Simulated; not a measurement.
# RuF3: one candidate structure

Aim: relax RuF3 from this start, structure listed in a database for this formula (P-1, No. 2), and see where it ends.

Method: DFT PBE, scalar-relativistic, plane waves, PAW.

## Step 1: The structure to begin with

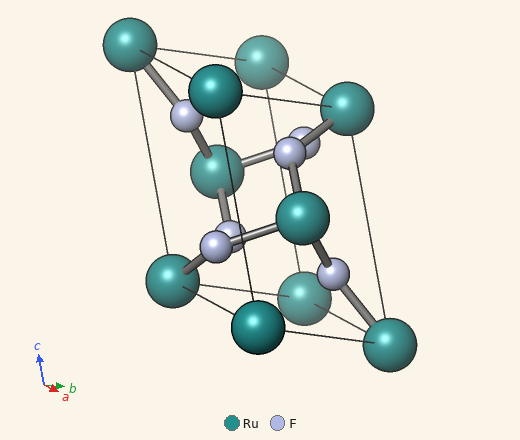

Start, viewed slightly off an axis; ruthenium teal, fluorine light blue. Atoms on the faces are drawn again on the opposite ones.

Cell or atoms stand a little off a more symmetric structure (R-3c at a tolerance of 0.3 Å), so results at this geometry aren't those of that ideal crystal.

As a file:

```
Ru F
1.0
     4.91200    0.00000    0.00000
    -2.44998    4.33468    0.00000
    -2.45255   -1.41611    4.58200
Ru F
2 6
Direct
  0.00000 0.50000 0.50000
  0.00000 0.00000 0.00000
  0.50288 0.91160 0.75113
  0.84038 0.58719 0.75010
  0.84569 0.75174 0.25126
  0.15962 0.41281 0.24990
  0.49712 0.08840 0.24887
  0.15431 0.24826 0.74874
```

## Step 2: Probe: one point at the start

input.yaml

```yaml
crystal:
  lattice:
    - [4.9119991461, 0.0, 0.0]
    - [-2.4499818195, 4.3346770689, 0.0]
    - [-2.4525490533, -1.4161098083, 4.5819975336]
  atoms:
    - { symbol: Ru, position: [0.0, 0.5, 0.5], spin: 1.0 }
    - { symbol: Ru, position: [0.0, 0.0, 0.0], spin: 1.0 }
    - { symbol: F, position: [0.50287541, 0.91160222, 0.75113248] }
    - { symbol: F, position: [0.84037814, 0.58719313, 0.75009728] }
    - { symbol: F, position: [0.84569284, 0.75173705, 0.25125504] }
    - { symbol: F, position: [0.15962186, 0.41280687, 0.24990272] }
    - { symbol: F, position: [0.49712459, 0.08839778, 0.24886752] }
    - { symbol: F, position: [0.15430716, 0.24826295, 0.74874496] }
basis:
  ecutwfc: 420
kpoints:
  mp_grid: { grid: [6, 4, 4] }
hamiltonian:
  xc: pbe
scf:
  occupations: { method: gaussian, width: 0.1 }
  lower_state_search: "off"
output:
  forces: true
  stress: true
  eigenvalues: true
  populations: true
magnetization:
  spin_polarized: true
```

Run with:

```bash
dft run input.yaml --threads 4 --pin off --max-ram 10240MiB --backend cpu --events-out ev --progress --plain --runs-dir out
```

Output (excerpt; [...] marks lines left out):

```text
Warning: RAYON_NUM_THREADS=4 ignored (pool sized by the plan → 4); use --threads N
[...]
Pseudopotentials: kind: paw
Pseudopotential: Ru, paw, valence charge 16, recommended cutoff 420 eV (normal), Ru.paw
Pseudopotential: F, paw, valence charge 7, recommended cutoff 420 eV (normal), F.paw
Functional definition: PBE
[...]
Crystal: 8 atoms, lattice volume = 97.560 Å³
Basis set: ecut = 420 eV, 1887 PW (Γ), exchange–correlation on 72×72×80 points (8 copies of the dense FFT grid, shifted against one another)
Bands: 46, of which v1, the nominal top of the filled ones, is band 37 counted from 1 (36 counted from 0)
Symmetry: 2 space group operations
Space group: P-1 (ITA 2), of the structure as read, at distance tolerance 4.6e-5 Å
[...]
  atom   6  F      0.22758149    -0.17263416    -0.18518102
  atom   7  F      0.22614318     0.17178192     0.19407536
  atom   8  F      0.10564334     0.01605314     0.00016221
[...]
--- Stress (GPa, compression-positive) ---
        4.774033      -0.048152      -0.092793
       -0.048151       1.934620      -1.196940
       -0.092792      -1.196931       3.672447
  P = ⅓ Tr σ = 3.4604 GPa (34.604 kbar)
--- Band table (eV; the first three rows and the last of 104) ---
[...]
--- Löwdin populations: 8 sites ---
  site symbol       q [e]    m [muB]
     0     Ru     14.6616     0.8089
     1     Ru     14.6610     0.8087
     2      F      7.4081     0.0569
     3      F      7.4081     0.0562
     4      F      7.4061     0.0625
     5      F      7.4081     0.0562
     6      F      7.4081     0.0569
     7      F      7.4061     0.0625
  spilling = 0.003148 (of n_electrons = 74.000000)
```

Run time: 15 s. Hardware: 4 threads of Arm Neoverse V1, shared host; peak memory 0.54 GiB.

Per atom:

| atom | moment in the atom's sphere (μB) | Löwdin electrons |
| --- | --- | --- |
| Ru1 | 0.61 | 14.66 |
| Ru2 | 0.61 | 14.66 |
| F3 | 0.05 | 7.41 |
| F4 | 0.05 | 7.41 |
| F5 | 0.06 | 7.41 |
| F6 | 0.05 | 7.41 |
| F7 | 0.05 | 7.41 |
| F8 | 0.06 | 7.41 |

The Löwdin counts miss 0.23 of the 74 electrons, which the atomic orbitals do not span, so they are no charges.

From the probe: pressure 3.5 GPa, largest force 0.34 eV/Å, gap on this mesh none (metal). By this gap the next run takes a mesh of 10×10×8.

[end of part 1 of 3]
